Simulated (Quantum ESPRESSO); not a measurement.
# Relaxation of cell and atoms of LiHg$_{3}$S$_{2}$

The run: relaxation of cell and atoms of LiHg$_{3}$S$_{2}$ (P6/mmm, 6 atoms in the cell). Method and program: Kohn-Sham DFT of a periodic cell, OLYP, PseudoDojo 0.4.1 SR LDA standard, no spin polarisation (Quantum ESPRESSO 7.5).

The structure was made by swapping elements on the sites of another compound; it need not be a known phase.

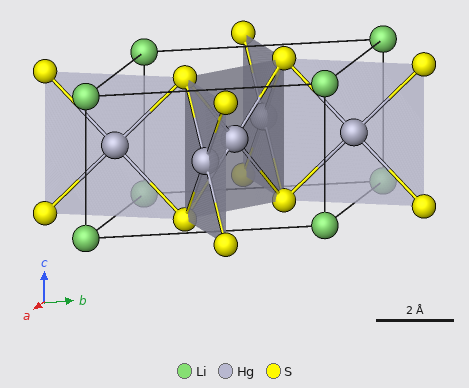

Figure 1. The structure as given in the input (polyhedral view of the cell of the calculation, seen slightly off an axis; polyhedra are completed across the faces of the cell). An atom can appear more than once, as a periodic image.

## Input file
```
&CONTROL
  calculation = 'vc-relax'
  prefix = 'pwscf'
  outdir = './tmp'
  pseudo_dir = './pseudo'
  tprnfor = .true.
  tstress = .true.
  disk_io = 'low'
  nstep = 40
  forc_conv_thr = 0.0004
  etot_conv_thr = 1d-05
/
&SYSTEM
  ibrav = 0
  A = 6.49582135
  nat = 6
  ntyp = 3
  ecutwfc = 74
  nbnd = 49
  input_dft = 'XC-000I-000I-110L-131L-000I-000I'
  occupations = 'smearing'
  smearing = 'mv'
  degauss = 0.00367493
/
&ELECTRONS
  conv_thr = 1.2d-09
  electron_maxstep = 120
  mixing_beta = 0.5
/
&IONS
  ion_dynamics = 'bfgs'
/
&CELL
  cell_dynamics = 'bfgs'
  press = 0
  press_conv_thr = 0.3
/
ATOMIC_SPECIES
Li     6.9400 Li.upf
Hg   200.5920 Hg.upf
S     32.0600 S.upf
CELL_PARAMETERS alat
   1.0000000000    0.0000000000    0.0000000000
  -0.5000000008    0.8660254042    0.0000000000
   0.0000000000    0.0000000000    0.5794221357
ATOMIC_POSITIONS alat
Li     0.0000000000    0.0000000000    0.0000000000
Hg     0.5000000000    0.0000000000    0.2897110679
Hg    -0.2500000004    0.4330127021    0.2897110679
Hg     0.2499999996    0.4330127021    0.2897110679
S      0.5000000047    0.2886751318    0.0000000000
S     -0.0000000055    0.5773502723    0.0000000000
K_POINTS automatic
2 2 3 0 0 0
```

Machine: 1 thread of Intel Xeon (Granite Rapids), 16 GiB of memory available, shared host.

Command:
```bash
OMP_NUM_THREADS=1 pw.x -in pw.in > pw.out
```

## The program's output
```
This program is part of the open-source Quantum ESPRESSO suite
     for quantum simulation of materials; please cite
         "P. Giannozzi et al., J. Phys.:Condens. Matter 21 395502 (2009);
         "P. Giannozzi et al., J. Phys.:Condens. Matter 29 465901 (2017);
         "P. Giannozzi et al., J. Chem. Phys. 152 154105 (2020);
          URL
     in publications or presentations arising from this work. More details at

     IMPORTANT: XC functional enforced from input :
     Exchange-correlation= XC-000I-000I-110L-131L-000I-000I
                           (   0   0 110 131   0   0   0)
     Any further DFT definition will be discarded
     Please, verify this is what you really want

     Message from routine setup:
     using ibrav=0 with symmetry is DISCOURAGED, use correct ibrav instead

     G-vector sticks info
     --------------------
     sticks:   dense  smooth     PW     G-vecs:    dense   smooth      PW
     Sum        3079    3079    847                79869    79869   11523

     Using Slab Decomposition

     bravais-lattice index     =            0
     lattice parameter (alat)  =      12.2753  a.u.
     unit-cell volume          =     928.1636 (a.u.)^3
     number of atoms/cell      =            6
     number of atomic types    =            3
     number of electrons       =        75.00
     number of Kohn-Sham states=           49
     kinetic-energy cutoff     =      74.0000  Ry
     charge density cutoff     =     296.0000  Ry
     scf convergence threshold =      1.2E-09
     mixing beta               =       0.5000
     number of iterations used =            8  plain     mixing
     energy convergence thresh.=      1.0E-05
     force convergence thresh. =      4.0E-04
     press convergence thresh. =      3.0E-01
     Exchange-correlation= XC-000I-000I-110L-131L-000I-000I
                           (   0   0 110 131   0   0   0)
     nstep                     =           40

     celldm(1)=  12.275323  celldm(2)=   0.000000  celldm(3)=   0.000000
     celldm(4)=   0.000000  celldm(5)=   0.000000  celldm(6)=   0.000000

     crystal axes: (cart. coord. in units of alat)
               a(1) = (   1.000000   0.000000   0.000000 )
               a(2) = (  -0.500000   0.866025   0.000000 )
               a(3) = (   0.000000   0.000000   0.579422 )

     reciprocal axes: (cart. coord. in units 2 pi/alat)
               b(1) = (  1.000000  0.577350 -0.000000 )
               b(2) = (  0.000000  1.154701  0.000000 )
               b(3) = (  0.000000 -0.000000  1.725857 )

     PseudoPot. # 1 for Li read from file:
     Li.upf
     Pseudo is Norm-conserving, Zval =  3.0
     Generated using ONCVPSP code by D. R. Hamann
     Using radial grid of 1944 points,  4 beta functions with:
                l(1) =   0
                l(2) =   0
                l(3) =   1
                l(4) =   1

     PseudoPot. # 2 for Hg read from file:
     Hg.upf
     Pseudo is Norm-conserving + core correction, Zval = 20.0
     Generated using ONCVPSP code by D. R. Hamann
     Using radial grid of 1232 points,  7 beta functions with:
                l(1) =   0
                l(2) =   0
                l(3) =   1
                l(4) =   1
                l(5) =   2
                l(6) =   2
                l(7) =   3

     PseudoPot. # 3 for S  read from file:
     S.upf
     Pseudo is Norm-conserving + core correction, Zval =  6.0
     Generated using ONCVPSP code by D. R. Hamann
     Using radial grid of 1132 points,  6 beta functions with:
                l(1) =   0
                l(2) =   0
                l(3) =   1
                l(4) =   1
                l(5) =   2
                l(6) =   2

     atomic species   valence    mass     pseudopotential
     Li                3.00     6.94000     Li( 1.00)
     Hg               20.00   200.59200     Hg( 1.00)
     S                 6.00    32.06000     S ( 1.00)

     24 Sym. Ops., with inversion, found

   Cartesian axes

     site n.     atom                  positions (alat units)
         1        Li     tau(   1) = (   0.0000000   0.0000000   0.0000000  )
         2        Hg     tau(   2) = (   0.5000000   0.0000000   0.2897111  )
         3        Hg     tau(   3) = (  -0.2500000   0.4330127   0.2897111  )
         4        Hg     tau(   4) = (   0.2500000   0.4330127   0.2897111  )
         5        S      tau(   5) = (   0.5000000   0.2886751   0.0000000  )
         6        S      tau(   6) = (  -0.0000000   0.5773503   0.0000000  )

     number of k points=     4  Marzari-Vanderbilt smearing, width (Ry)=  0.0037
                       cart. coord. in units 2pi/alat
        k(    1) = (   0.0000000   0.0000000   0.0000000), wk =   0.1666667
        k(    2) = (   0.0000000   0.0000000   0.5752858), wk =   0.3333333
        k(    3) = (   0.0000000  -0.5773503   0.0000000), wk =   0.5000000
        k(    4) = (   0.0000000  -0.5773503   0.5752858), wk =   1.0000000

     Dense  grid:    79869 G-vectors     FFT dimensions: (  72,  72,  40)

     WARNING: libxc functional with ID  110 depends
      on external parameters: check the user_guide of
      QE if you need to modify them or to check their
      default values.

     WARNING: libxc functional with ID  131 depends
      on external parameters: check the user_guide of
      QE if you need to modify them or to check their
      default values.

     Initial potential from superposition of free atoms

     starting charge      74.9951, renormalised to      75.0000
     Starting wfcs are   40 randomized atomic wfcs +    9 random wfcs

     Self-consistent Calculation

     iteration #  1     ecut=    74.00 Ry     beta= 0.50
     Davidson diagonalization with overlap
     ethr =  1.00E-02,  avg # of iterations =  6.8

     Threshold (ethr) on eigenvalues was too large:
     Diagonalizing with lowered threshold

     Davidson diagonalization with overlap
     ethr =  4.51E-04,  avg # of iterations =  3.0

     total energy              =   -1062.98016816 Ry
     estimated scf accuracy    <       0.33984449 Ry

     iteration #  2     ecut=    74.00 Ry     beta= 0.50
     Davidson diagonalization with overlap
     ethr =  4.53E-04,  avg # of iterations =  3.5

     total energy              =   -1063.05744286 Ry
     estimated scf accuracy    <       0.12809738 Ry

     iteration #  3     ecut=    74.00 Ry     beta= 0.50
     Davidson diagonalization with overlap
     ethr =  1.71E-04,  avg # of iterations =  2.0

     total energy              =   -1063.08414664 Ry
     estimated scf accuracy    <       0.00584533 Ry

     iteration #  4     ecut=    74.00 Ry     beta= 0.50
     Davidson diagonalization with overlap
     ethr =  7.79E-06,  avg # of iterations =  7.0

     total energy              =   -1063.08488183 Ry
     estimated scf accuracy    <       0.00053561 Ry

     iteration #  5     ecut=    74.00 Ry     beta= 0.50
     Davidson diagonalization with overlap
     ethr =  7.14E-07,  avg # of iterations =  2.2

     total energy              =   -1063.08503972 Ry
     estimated scf accuracy    <       0.00005439 Ry

     iteration #  6     ecut=    74.00 Ry     beta= 0.50
     Davidson diagonalization with overlap
     ethr =  7.25E-08,  avg # of iterations =  2.2

     total energy              =   -1063.08509183 Ry
     estimated scf accuracy    <       0.00001822 Ry

     iteration #  7     ecut=    74.00 Ry     beta= 0.50
     Davidson diagonalization with overlap
     ethr =  2.43E-08,  avg # of iterations =  2.8

     total energy              =   -1063.08512161 Ry
     estimated scf accuracy    <       0.00000529 Ry

     iteration #  8     ecut=    74.00 Ry     beta= 0.50
     Davidson diagonalization with overlap
     ethr =  7.05E-09,  avg # of iterations =  3.2

     total energy              =   -1063.08513936 Ry
     estimated scf accuracy    <       0.00000228 Ry

     iteration #  9     ecut=    74.00 Ry     beta= 0.50
     Davidson diagonalization with overlap
     ethr =  3.05E-09,  avg # of iterations =  2.8

     total energy              =   -1063.08514112 Ry
     estimated scf accuracy    <       0.00000011 Ry

     iteration # 10     ecut=    74.00 Ry     beta= 0.50
     Davidson diagonalization with overlap
     ethr =  1.42E-10,  avg # of iterations =  4.2

     total energy              =   -1063.08514241 Ry
     estimated scf accuracy    <       0.00000002 Ry

[... 107 further cycles ...]
     iteration #  4     ecut=    74.00 Ry     beta= 0.50
     Davidson diagonalization with overlap
     ethr =  1.04E-05,  avg # of iterations =  4.0

     total energy              =   -1063.14934598 Ry
     estimated scf accuracy    <       0.00053643 Ry

     iteration #  5     ecut=    74.00 Ry     beta= 0.50
     Davidson diagonalization with overlap
     ethr =  7.15E-07,  avg # of iterations =  3.5

     total energy              =   -1063.14962145 Ry
     estimated scf accuracy    <       0.00003972 Ry

     iteration #  6     ecut=    74.00 Ry     beta= 0.50
     Davidson diagonalization with overlap
     ethr =  5.30E-08,  avg # of iterations =  3.2

     total energy              =   -1063.14968992 Ry
     estimated scf accuracy    <       0.00000462 Ry

     iteration #  7     ecut=    74.00 Ry     beta= 0.50
     Davidson diagonalization with overlap
     ethr =  6.16E-09,  avg # of iterations =  3.5

     total energy              =   -1063.14970407 Ry
     estimated scf accuracy    <       0.00000294 Ry

     iteration #  8     ecut=    74.00 Ry     beta= 0.50
     Davidson diagonalization with overlap
     ethr =  3.93E-09,  avg # of iterations =  3.0

     total energy              =   -1063.14970760 Ry
     estimated scf accuracy    <       0.00000076 Ry

     iteration #  9     ecut=    74.00 Ry     beta= 0.50
     Davidson diagonalization with overlap
     ethr =  1.01E-09,  avg # of iterations =  3.5

     total energy              =   -1063.14970896 Ry
     estimated scf accuracy    <       0.00000002 Ry

     iteration # 10     ecut=    74.00 Ry     beta= 0.50
     Davidson diagonalization with overlap
     ethr =  2.23E-11,  avg # of iterations =  4.0

     total energy              =   -1063.14970923 Ry
     estimated scf accuracy    <       0.00000002 Ry

     iteration # 11     ecut=    74.00 Ry     beta= 0.50
     Davidson diagonalization with overlap
     ethr =  2.23E-11,  avg # of iterations =  3.8

     total energy              =   -1063.14970928 Ry
     estimated scf accuracy    <          8.1E-10 Ry

     iteration # 12     ecut=    74.00 Ry     beta= 0.50
     Davidson diagonalization with overlap
     ethr =  1.08E-12,  avg # of iterations =  4.0

     total energy              =   -1063.14970929 Ry
     estimated scf accuracy    <          1.6E-10 Ry

     iteration # 13     ecut=    74.00 Ry     beta= 0.50
     Davidson diagonalization with overlap
     ethr =  2.13E-13,  avg # of iterations =  4.2

     End of self-consistent calculation

          k = 0.0000 0.0000 0.0000 ( 12095 PWs)   bands (ev):

  -107.6424-107.6421-107.6421 -55.8531 -55.8531 -55.8482 -55.7625 -55.7502
   -55.7502 -55.7329 -55.7317 -55.7317 -43.0680  -5.2054  -4.4770   0.2406
     0.4780   0.5485   0.5485   0.8800   0.8956   0.8956   1.0096   1.0096
     1.3113   1.3554   1.3554   1.3851   1.3851   1.7288   3.9007   3.9007
     4.2119   4.5993   5.1871   5.1871   7.1096   9.4084   9.4084   9.4231
     9.5367   9.5367   9.5396  12.4824  13.1047  13.1047  14.1508  14.1508
    15.0662

          k = 0.0000-0.0000 0.5003 ( 12142 PWs)   bands (ev):

  -107.6424-107.6421-107.6421 -55.8531 -55.8531 -55.8482 -55.7625 -55.7502
   -55.7502 -55.7330 -55.7318 -55.7318 -43.0680  -4.8603  -4.5998   0.0489
     0.6006   0.6006   0.8184   0.8184   0.8804   1.1487   1.1487   1.1525
     1.2846   1.2998   1.2998   1.4718   1.4718   1.7298   1.9773   4.2300
     4.2300   4.4609   6.1464   6.1464   7.0033   7.0033   7.8279   9.3918
     9.3918   9.9737  10.8596  12.1737  12.1737  12.7052  14.8240  14.8240
    14.8789

          k = 0.0000-0.5616-0.0000 ( 12132 PWs)   bands (ev):

  -107.6423-107.6422-107.6421 -55.8530 -55.8514 -55.8499 -55.7584 -55.7544
   -55.7503 -55.7325 -55.7321 -55.7317 -43.0680  -4.9829  -4.7422   0.5111
     0.5866   0.8351   0.8567   0.8880   1.0020   1.0041   1.0405   1.0789
     1.0888   1.1576   1.1759   1.2141   1.3438   1.3663   3.0653   3.4673
     3.8993   5.4445   5.8829   6.2476   6.7435   7.1695   8.1031   9.3669
    10.1207  11.7436  12.2583  12.3688  12.7871  13.0161  13.0642  14.6409
    14.9117

          k = 0.0000-0.5616 0.5003 ( 12136 PWs)   bands (ev):

  -107.6423-107.6422-107.6421 -55.8530 -55.8514 -55.8498 -55.7584 -55.7544
   -55.7502 -55.7326 -55.7322 -55.7318 -43.0680  -4.7696  -4.6826   0.3460
     0.6879   0.7238   0.9488   0.9886   1.0338   1.0445   1.0647   1.1218
     1.1673   1.1875   1.2660   1.2717   1.2945   1.4921   2.5209   3.0278
     3.9933   4.6462   5.6264   6.4953   6.7062   7.4226   8.6097   9.0564
    10.7194  11.0040  11.2199  12.2481  12.5861  13.1901  13.7233  13.9858
    14.7547

     the Fermi energy is     7.4015 ev

!    total energy              =   -1063.14970929 Ry
     estimated scf accuracy    <          4.9E-12 Ry
     smearing contrib. (-TS)   =      -0.00046265 Ry
     internal energy E=F+TS    =   -1063.14924664 Ry

     The total energy is F=E-TS. E is the sum of the following terms:
     one-electron contribution =    -729.38143246 Ry
     hartree contribution      =     374.47721318 Ry
     xc contribution           =    -185.27893207 Ry
     ewald contribution        =    -522.96609530 Ry

     convergence has been achieved in  13 iterations

     Forces acting on atoms (cartesian axes, Ry/au):

     atom    1 type  1   force =    -0.00000000    0.00000000    0.00000000
     atom    2 type  2   force =    -0.00000000    0.00000000   -0.00000000
     atom    3 type  2   force =    -0.00000000    0.00000000   -0.00000000
     atom    4 type  2   force =    -0.00000000   -0.00000000    0.00000000
     atom    5 type  3   force =    -0.00000000   -0.00000000   -0.00000000
     atom    6 type  3   force =     0.00000000   -0.00000000    0.00000000

     Total force =     0.000000     Total SCF correction =     0.000000

     Computing stress (Cartesian axis) and pressure

          total   stress  (Ry/bohr**3)                   (kbar)     P=        1.13
   0.00000228   0.00000000   0.00000000            0.34        0.00        0.00
   0.00000000   0.00000228  -0.00000000            0.00        0.34       -0.00
   0.00000000  -0.00000000   0.00001845            0.00       -0.00        2.71

=------------------------------------------------------------------------------=
   JOB DONE.
=------------------------------------------------------------------------------=
```

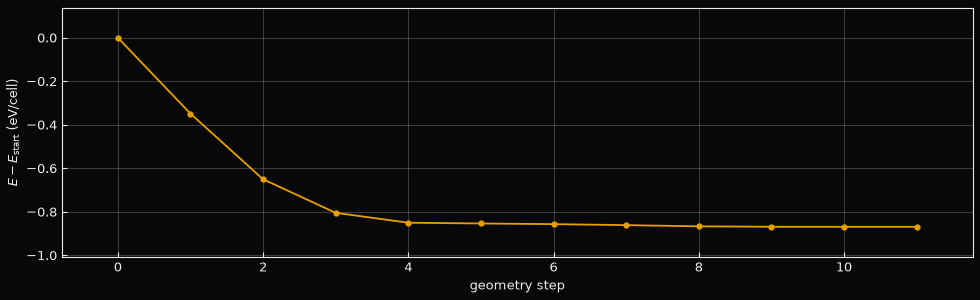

Figure 2. Progress of the relaxation, step by step (steps are counted from 0).

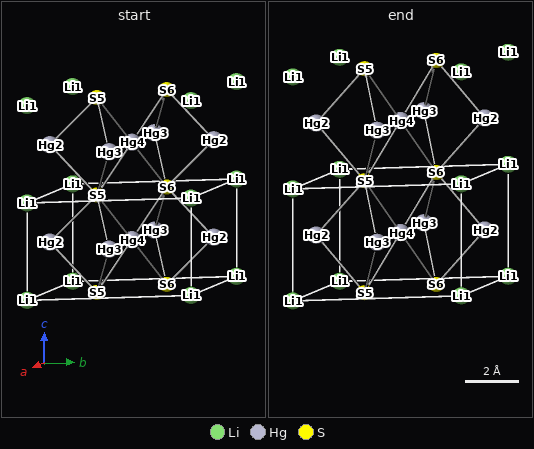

Figure 3. Before (left) and after (right) the relaxation, at one scale (ball-and-stick view of the cell of the calculation, repeated 1 × 1 × 2, seen slightly off an axis). After 11 geometry steps the energy has fallen by 0.869 eV per cell of the calculation. All forces vanish by symmetry, so only the cell relaxes. No atom moves by more than 0.005 Å relative to the cell. Cell: a = b 6.496 → 6.678 Å (+2.8 %), c 3.764 → 4.328 Å (+15.0 %). Volume +21.6 %. Distances before and after: Hg2–S5 2.657 → 2.898 Å. Among the angles that change: S5–Hg4–S5 90.2° → 96.6°, S5–Hg4–S6 89.8° → 83.4°, Hg2–S5–Hg2 90.2° → 96.6°. The space group stays P6/mmm (No. 191). (Atoms are counted from 1 in the order of the input.)

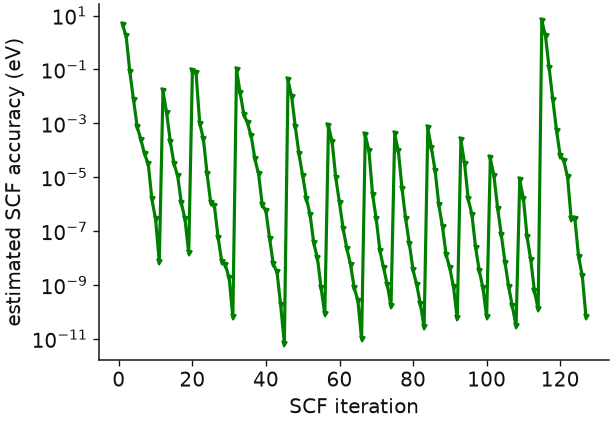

Figure 4. Convergence of the self-consistent field: estimated SCF accuracy against the iteration. The field takes 127 iterations in all.

## Summary

- outcome: converged
- space group (tolerance 0.01 Å): P6/mmm (191)
- electrons treated: 75
- free energy: −14464.8887 eV
- Fermi energy: 7.402 eV
- gap on the k-point mesh: none (metallic)
- pressure: 0.11 GPa
- final volume: 167.18 Å³
- largest force (length of the vector) at the end: under 0.001 eV/Å
- final cell: a = 6.678 Å, b = 6.678 Å, c = 4.328 Å, α = 90.00°, β = 90.00°, γ = 120.00°
- wall time: 5.6 min
- peak memory: 0.23 GiB

## Notes

Further notes kept with the run: potentials made for another functional. Points of doubt noted for this run: coarse mesh; potentials made for another functional. Spin–orbit coupling is left out, which matters for Hg. The cell holds an odd number of electrons but the run has no spin polarisation, so a band is left half filled. The k-point mesh is coarse for a cell of this size, so the results may not be converged.
